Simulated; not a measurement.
**F_i (void) in Si3N4 (P6_3/m): charge-transition levels and formation energies**

Wanted: the transition levels of a interstitial in Si3N4 (P6_3/m), from a cell of 126 host atoms with 1 F put in.

Calculated with an electronic-structure code; place-levels on PBEsol runs: charge-transition levels and formation energies with image-charge correction and potential alignment at the atomic sites; PAW set soft_1.

## (1) Starting point

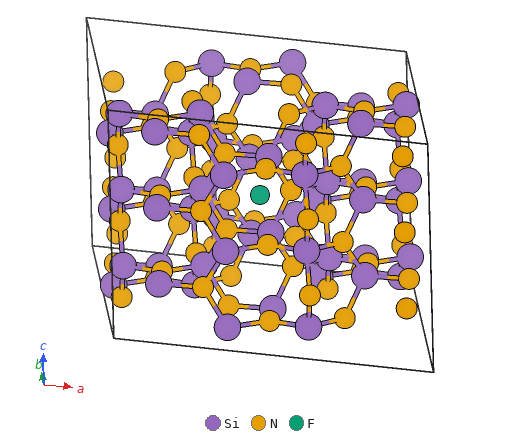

The starting structure, seen slightly off an axis (silicon purple, nitrogen orange, fluorine teal). Bonds to atoms that aren't drawn are left out.

The cell holds 127 atoms: 54 Si, 72 N and 1 F. Cell: a = 13.206 Å, b = 13.206 Å, c = 8.731 Å, α = 90.0°, β = 90.0°, γ = 120.0°. It derives from Si3N4 (space group P6_3/m). Nearest the centre at fractional (0.000, 1.000, 0.667): F127 at 0.00 Å, N117 at 2.52 Å, N121 at 2.52 Å, N112 at 2.52 Å, N76 at 2.52 Å, N69 at 2.52 Å, N84 at 2.52 Å, Si102 at 2.79 Å.

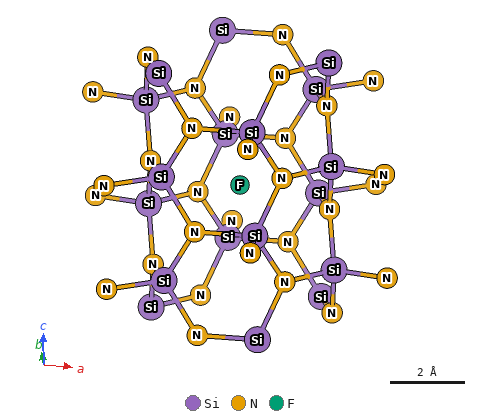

The atoms within 5 Å of the centre.

Screening for the image-charge correction: ε∞ = (4.29, 4.29, 4.37), ε0 = (8.29, 8.29, 8.25), from a response run on this crystal (DFPT, PBEsol) at that run's own cell.

The cell's shortest repeat is 8.7 Å.

## (2) What was run first

A transition level is the Fermi level at which two charge states cost the same, so each charge needs its own total energy, at its own relaxed structure.

Random displacements of about 0.05 Å break the site symmetry at the start, so that the relaxation can reach a distorted minimum if there is one. Forces are taken at one point at (¼, ¼, ¼). The cell holds 1 electron more than the neutral one, with a uniform background that keeps it neutral on the whole.

The sampling was tested on the host first: at the k-points planned (1x1x1 shifted 0.25 0.25 0.25) its energy lies 0.000 eV an atom from the dense-mesh value, under the bound of 0.02 eV set for this test; that bounds the host's error, not the defect's.

One of the inputs; charge, spin and start change from state to state.

File qm1.relax/input.yaml:

```yaml
crystal:
  lattice:
    - [11.43668588, 6.60297367, 0.0]
    - [-11.43668588, 6.60297367, 0.0]
    - [0.0, 0.0, 2.91025578]
  atoms:
    - { symbol: Si, position: [0.01950046, 0.80655545, 0.75] }
    - { symbol: Si, position: [0.3528338, 0.47322211, 0.75] }
    - { symbol: Si, position: [0.68616713, 0.13988878, 0.75] }
    - { symbol: Si, position: [0.21294502, 0.01950046, 0.25] }
    - { symbol: Si, position: [0.54627835, 0.68616713, 0.25] }
    - { symbol: Si, position: [0.87961168, 0.3528338, 0.25] }
    - { symbol: Si, position: [0.13988878, 0.45372165, 0.25] }
    - { symbol: Si, position: [0.47322211, 0.12038832, 0.25] }
    - { symbol: Si, position: [0.80655545, 0.78705498, 0.25] }
    - { symbol: Si, position: [0.19344455, 0.21294502, 0.75] }
    - { symbol: Si, position: [0.52677789, 0.87961168, 0.75] }
    - { symbol: Si, position: [0.86011122, 0.54627835, 0.75] }
    - { symbol: Si, position: [0.12038832, 0.6471662, 0.75] }
    - { symbol: Si, position: [0.45372165, 0.31383287, 0.75] }
    - { symbol: Si, position: [0.78705498, 0.98049954, 0.75] }
    - { symbol: Si, position: [0.31383287, 0.86011122, 0.25] }
    - { symbol: Si, position: [0.6471662, 0.52677789, 0.25] }
    - { symbol: Si, position: [0.98049954, 0.19344455, 0.25] }
    - { symbol: "N", position: [0.0, 0.66666667, 0.75] }
    - { symbol: "N", position: [0.33333333, 0.33333333, 0.75] }
    - { symbol: "N", position: [0.66666667, 0.0, 0.75] }
    - { symbol: "N", position: [0.0, 0.33333333, 0.25] }
    - { symbol: "N", position: [0.33333333, 0.0, 0.25] }
    - { symbol: "N", position: [0.66666667, 0.66666667, 0.25] }
    - { symbol: "N", position: [0.21345843, 0.45653274, 0.75] }
    - { symbol: "N", position: [0.54679176, 0.12319941, 0.75] }
    - { symbol: "N", position: [0.8801251, 0.78986608, 0.75] }
    - { symbol: "N", position: [0.09025902, 0.8801251, 0.25] }
    - { symbol: "N", position: [0.42359235, 0.54679176, 0.25] }
    - { symbol: "N", position: [0.75692569, 0.21345843, 0.25] }
    - { symbol: "N", position: [0.12319941, 0.57640765, 0.25] }
    - { symbol: "N", position: [0.45653274, 0.24307431, 0.25] }
    - { symbol: "N", position: [0.78986608, 0.90974098, 0.25] }
    - { symbol: "N", position: [0.21013392, 0.09025902, 0.75] }
    - { symbol: "N", position: [0.54346726, 0.75692569, 0.75] }
    - { symbol: "N", position: [0.87680059, 0.42359235, 0.75] }
    - { symbol: "N", position: [0.1198749, 0.21013392, 0.25] }
    - { symbol: "N", position: [0.45320824, 0.87680059, 0.25] }
    - { symbol: "N", position: [0.78654157, 0.54346726, 0.25] }
    - { symbol: "N", position: [0.24307431, 0.78654157, 0.75] }
    - { symbol: "N", position: [0.57640765, 0.45320824, 0.75] }
    - { symbol: "N", position: [0.90974098, 0.1198749, 0.75] }
  supercell: [1, 1, 3]
  defects: [{ interstitial: { symbol: F, position: [0.0, 1.0, 0.666667] } }]
total_charge: -1
basis:
  ecutwfc: 420
  xc_grid: 2
hamiltonian:
  xc: pbesol
  pseudopotentials: { kind: paw, paw: { folder: soft_1 }, xc_functional: pbe }
kpoints:
  mp_grid: { grid: [1, 1, 1], shift: [0.25, 0.25, 0.25] }
scf:
  occupations: { method: fixed }
  max_iter: 80
output:
  forces: true
  charged_corrections: { epsilon: [4.29, 4.29, 4.37], static_epsilon: [8.29, 8.29, 8.25] }
relax:
  f_tol: 0.02
  max_steps: 80
  random_displacement: { amplitude: 0.05, seed: 8966 }
checkpoint:
  write: "../qm1.relax.run"
  compress: false
  write_wavefunctions: true
  write_every: 100000
```

Command:

```
$ dft run input.yaml --threads 4 --pin off --max-ram 15073MiB --backend cpu --events-out ev --progress --plain --runs-dir out
```

Defect states can disperse in a cell of this size, so the energy is taken again at a 2×2×2 shifted mesh, on the relaxed structure.

The run of this state that the levels use, under PBEsol:

File qm1.point/input.yaml:

```yaml
crystal:
  checkpoint: "../qm1.relax.run"
  host: checkpoint
total_charge: -1
basis:
  ecutwfc: 420
  xc_grid: 2
hamiltonian:
  xc: pbesol
  pseudopotentials: { kind: paw, paw: { folder: soft_1 }, xc_functional: pbe }
kpoints:
  mp_grid: { grid: [2, 2, 2], shift: [0.5, 0.5, 0.5] }
scf:
  occupations: { method: fermi_dirac, width: 0.01 }
  max_iter: 80
output:
  forces: true
  eigenvalues: true
  charged_corrections:
    epsilon: [4.29, 4.29, 4.37]
    static_epsilon: [8.29, 8.29, 8.25]
    defect_position: [0.0, 1.0, 0.666667]
  eigenstates: { localisation: true }
  populations: true
  band_densities: [{ bands: [v1, v1] }, { bands: [c1, c1] }]
  write_density: true
  write_potential: true
  volumetric_format: npy
checkpoint:
  read: "../qm1.relax.run"
  write: "../qm1.point.run"
  compress: false
  write_wavefunctions: false
  write_every: 100000
```

Relaxations under PBEsol at one point at (¼, ¼, ¼); times on 4 threads of Arm Neoverse V1, shared host:

```csv
charge,moment (μB),occupations,outcome,steps,largest displacement against the far atoms (Å),time
−1,0,fixed,converged,8,0.72,4.3 min
0,1,fixed,converged,20,0.88,25 min
```

Single points under PBEsol at a 2×2×2 shifted mesh; times on 4 threads of Arm Neoverse V1, shared host:

```csv
charge,moment (μB),occupations,outcome,time
−1,0,fermi-dirac,converged,3.8 min
0,1,fermi-dirac,converged,9.8 min
```

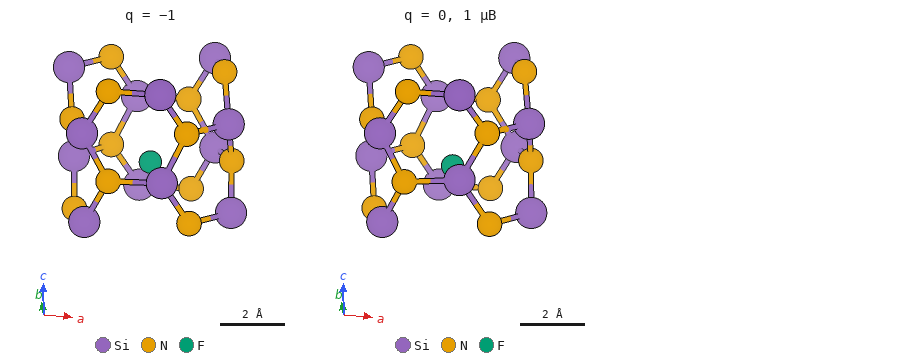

The structures near the centre after relaxation with PBEsol, by charge.

Distances (Å) from F127 to the nearest atoms after relaxation with PBEsol:

```csv
charge,moment (μB),1.,2.,3.,4.,5.,6.
−1,0,N 2.57,N 2.57,N 2.57,Si 2.60,Si 2.61,Si 2.61
0,1,Si 1.75,N 2.36,N 2.50,N 2.50,N 2.52,Si 2.90
```

## (3) Placing the levels, PBEsol

A charged cell interacts with its images and the background, and its potential has another zero than the host's. place-levels removes the first by a point-charge model, screened by the static dielectric constant since the ions have relaxed around the charge, and the second by comparing potentials at atoms far from the defect.

The host is a run of the defect-free crystal in the same cutoffs, grids and k-points, so that basis and sampling errors cancel in part in the differences. Its band edges come from a run of the primitive cell that searches the zone for them. The host is run in a cell of 42 atoms on a matching mesh. Chemical potentials are energies per atom of F (F2 molecule), run with the same functional and cutoff.

File levels.point.yaml:

```yaml
host:
  run: host.point.run
  levels_from: { run: edges.point.run }
states: [qm1.point.run, q0_M1.point.run]
geometry_from:
  qm1.point.run: qm1.relax.run
  q0_M1.point.run: q0_M1.relax.run
  host.point.run: host.relax.run
chemical_potentials:
  F:
    energy: -797.650638
    dataset: "<sha256 of the dataset>"
epsilon: [4.29, 4.29, 4.37]
static_epsilon: [8.29, 8.29, 8.25]
vertical:
  - { from: qm1.point.run, to: qm1.point_neutral.run }
```

Command:

```
$ dft place-levels levels.point.yaml -- --threads 4 --pin off --max-ram 15073MiB
```

Numbers of over 12 decimals in the logs are rounded to 6 here.

What it wrote:

```text
[... repeated set-up lines and file paths are left out, and long positions are rounded to six places ...]
(0/-1) 0.326 eV above the valence edge, 3.860 eV under the conduction edge
formation energy of charge 0: -0.164 eV with the Fermi level at the valence edge
formation energy of charge -1: +0.161 eV with the Fermi level at the valence edge
vertical -1 to 0: no energy, since no alignment is typed
  the change from vertical[0].from (qm1.point.run) to vertical[0].to (qm1.point_neutral.run): by its potential at epsilon [4.29, 4.29, 4.37] it stands at 0.981 0.028 0.585, with an rms radius of about 6.7 Å (4.4 4.3 2.8 Å across the planes of the cell's [...]
  edges by pbesol of host.levels_from (edges.point.run), its mesh sampled to repeats of 26.19 Å (the valence edge +0.130 eV and the conduction edge -0.336 eV from those of the host's own run), gap 4.186 eV; the host is sampled to repeats of 26.41 Å
  the defect's cells are sampled to repeats of 26.41 Å, like sampling
  charge 0: +0.000 eV for its dipole among its images, +0.004 omitted
  states[1] (q0_M1.point.run): levels filled in part (TS 0.003 eV): its energy is of no whole electron's
  charge -1: -61753.7560 eV with its correction of +0.171 eV, at epsilon [8.29, 8.29, 8.25], aligned at sites: +0.0554 eV, mean over 102 atomic sites at or beyond 4.37 Å from the defect at [0.0000, 1.0000, 0.6667], with -0.022190 for the charge's moments and [...]
  of states[1] (q0_M1.point.run): its moments differ from the host's by 1.1 Bohr magnetons in all (their sizes sum to 1.1), and by over 0.25 at 1 of the sites, 1 far from the defect: check that it is in the host's magnetic order and in its lowest state
  of states[0] (qm1.point.run): it parts from the run at its places by a charge that spreads by about 4.4 Å along one vector (2 Å or more is wide), by its potential at epsilon [4.29, 4.29, 4.37], taken for that of held ions (one typed too small widens it), [...]
  of vertical[0].from (qm1.point.run): it parts from the run at its places by a charge that spreads by about 4.4 Å along one vector (2 Å or more is wide), by its potential at epsilon [4.29, 4.29, 4.37], taken for that of held ions (one typed too small widens [...]
  vertical[0].to (qm1.point_neutral.run): levels filled in part (TS 0.003 eV): its energy is of no whole electron's
  of vertical[0].to (qm1.point_neutral.run): its moments are held at its close (magnetization.spin_locking), by a field of 0.001 eV a Bohr magneton, and its energy and levels are of the state that this holds: a run that lets them go can end lower
```

Wall time 0.34 s (4 threads of Arm Neoverse V1, shared host).

Levels between the charges placed, in eV above the valence top:

```csv
,gap (eV),(0/−1)
PBEsol,4.19,0.33
```

Corrections by state:

```csv
charge,moment (μB),image terms and alignment (eV),band filling (eV),ε used,"over the lowest of its charge, as the program ranks them, band filling apart (eV)"
0,1.0,0.000,-,-,0.000
−1,0.0,0.171,-,"principal values (8.25, 8.29, 8.29)",0.000
```

The charged structures listed were also run neutral, and place-levels reads from each pair, by the potential or the spins, how wide the charge is by which they differ; that can be the carrier of either run.

```csv
charge,rms radius (Å),spread where it is widest against the cell (Å),wide from (Å),reading
−1,6.7,4.35,1.98,wide
```

The neutral runs of these pairs need not share the spin of the lowest neutral state, and very wide values only mean spread over the cell.

From the program's caveats on the states, each cut to its opening words:

- charge 0 (1 μB): its moments differ from the host's by 1.1 Bohr magnetons in all (their sizes sum to 1.1), and by over 0.25 at 1 of the sites, 1 far from the defect: check that [...]
- charge −1: it parts from the run at its places by a charge that spreads by about 4.4 Å along one vector (2 Å or more is wide), by its potential at epsilon [4.29, 4.29, [...]

The host's formation energy from the elements is -1.218 eV per atom; it sets how far the chemical potentials can move.

Limit set by the element alone; other compounds of these elements are not counted. Chemical potentials from the elements' reference states: N 0.00 eV, Si -2.84 eV, F 0.00 eV. Formation energies (N-rich), with the Fermi level at the valence top and at the conduction bottom (gap 4.19 eV):

```csv
charge,at valence top (eV),at conduction bottom (eV),correction included (eV)
0,-0.16,-0.16,0.00
−1,0.16,-4.02,0.17
```

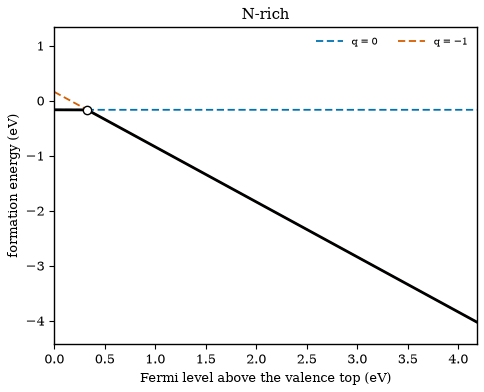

Formation energy against Fermi level; the thick line follows the lowest charge state and circles mark the transition levels.

Limit set by the element alone; other compounds of these elements are not counted. Chemical potentials from the elements' reference states: Si 0.00 eV, N -2.13 eV, F 0.00 eV. Formation energies (Si-rich), with the Fermi level at the valence top and at the conduction bottom (gap 4.19 eV):

```csv
charge,at valence top (eV),at conduction bottom (eV),correction included (eV)
0,-0.16,-0.16,0.00
−1,0.16,-4.02,0.17
```

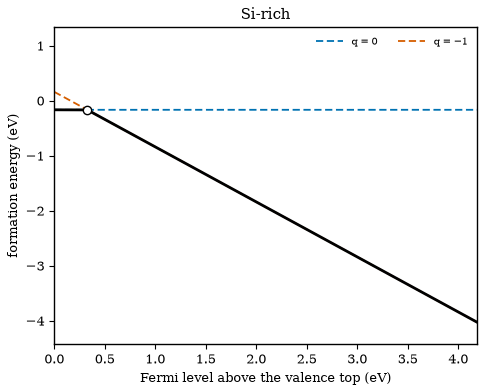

Formation energy against Fermi level; the thick line follows the lowest charge state and circles mark the transition levels.

Charge transition levels, in eV, zero at the valence-band top of the host:

```csv
,conduction bottom,valence top
F_i (void),4.19,0.00
```

```csv
,level,energy (eV)
F_i (void),(0/−1),0.33
```

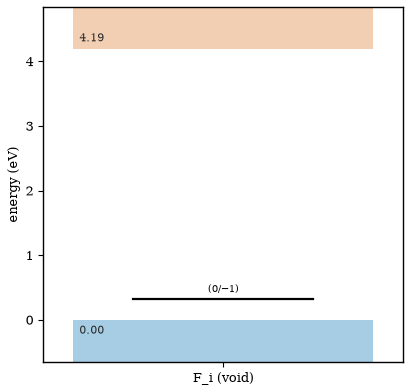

Charge transition levels. Shaded: valence and conduction bands.

## (4) The same at the relaxations' own k-points

The relaxations' own energies give the levels at their sampling, for comparison.

File levels.relax_mesh.yaml:

```yaml
host:
  run: host.relax.run
  levels_from: { run: edges.relax.run }
states: [qm1.relax.run, q0_M1.relax.run]
chemical_potentials:
  F:
    energy: -797.650638
    dataset: "<sha256 of the dataset>"
```

Command:

```
$ dft place-levels levels.relax_mesh.yaml -- --threads 4 --pin off --max-ram 15073MiB
```

What it wrote:

```text
(0/-1) 0.296 eV above the valence edge, 3.890 eV under the conduction edge
formation energy of charge 0: -0.134 eV with the Fermi level at the valence edge
formation energy of charge -1: +0.162 eV with the Fermi level at the valence edge
  edges by pbesol of host.levels_from (edges.relax.run), its mesh sampled to repeats of 26.19 Å (the valence edge +0.231 eV and the conduction edge -0.359 eV from those of the host's own run), gap 4.186 eV; the host is sampled to repeats of 15.83 Å
[... the lines on each state left out ...]
```

The job ended after 0.15 s (4 threads).

Levels between neighbouring charges, in eV above the valence top:

```csv
,gap (eV),(0/−1)
"one point at (¼, ¼, ¼)",4.19,0.30
a 2×2×2 shifted mesh,4.19,0.33
```

Going from one point at (¼, ¼, ¼) to a 2×2×2 shifted mesh moves the levels that carry no band-filling term by up to 0.03 eV and formation energies against the elements by up to 0.03 eV.

## (5) Results

```yaml
gap_of_the_host: 4.19 eV (PBEsol)
level_0_minus_1: 0.33 eV above the valence top
lowest_of_the_charges_placed_just_above_the_valence_top_0p02_ev: 0
lowest_of_the_charges_placed_just_below_the_conduction_bottom_0p02_ev: −1
lowest_formation_energy_at_mid_gap_of_the_charges_run_n_rich: -1.93 eV
lowest_formation_energy_at_mid_gap_of_the_charges_run_si_rich: -1.93 eV
```

In words: Of the charges placed (−1 and 0), the lowest changes at 0.33 eV (0/−1) above the valence top, in a gap of 4.19 eV. Charges above 0 and below −1 were not placed, so these runs say nothing of levels that involve them. States placed: 0 at 1 μB; −1 at 0 μB. Other spin states or structures, where not listed, weren't placed. At charge 0 the atom put in ends up to 0.9 Å from its starting place, so the name tells the start alone and the levels can join different sites. F is taken at its element; compounds, which aren't counted here, bound the chemical potentials and would shift these formation energies. The lowest formation energy (N-rich and Si-rich) is negative across the gap, so the defect would form by itself: these chemical potentials lie beyond what competing compounds allow, or the host is unstable against it. Going from one point at (¼, ¼, ¼) to a 2×2×2 shifted mesh moves the levels that carry no band-filling term by up to 0.03 eV and formation energies against the elements by up to 0.03 eV. Limits: the images are only 8.7 Å apart; PBEsol makes the gap too small and tends to spread out bound carriers; where a gas molecule sets a chemical potential or the host's formation energy, its binding is uncorrected; force components of up to 0.14 eV/Å remain in a run at the final settings.

[Logs are printed without paths, hosts, clocks, repeated set-up lines and the standing remarks that a program may print on its own settings, such as how far it seeks lower states.]

[Hosts, paths, dates, database ids (printed as entryN), source tags and the programs' standing remarks are cut or masked in the printed files.]

[Where a table of states has a column of steps, it counts the stored structures, which are thinned; the runs took as many ionic steps or more.]

[A defect's name tells the site on which it was built; relaxed atoms can leave that site.]

[For some hosts the program warned that the k-mesh of the response run may be too coarse for force constants and the static dielectric constant; such warnings are not shown here.]
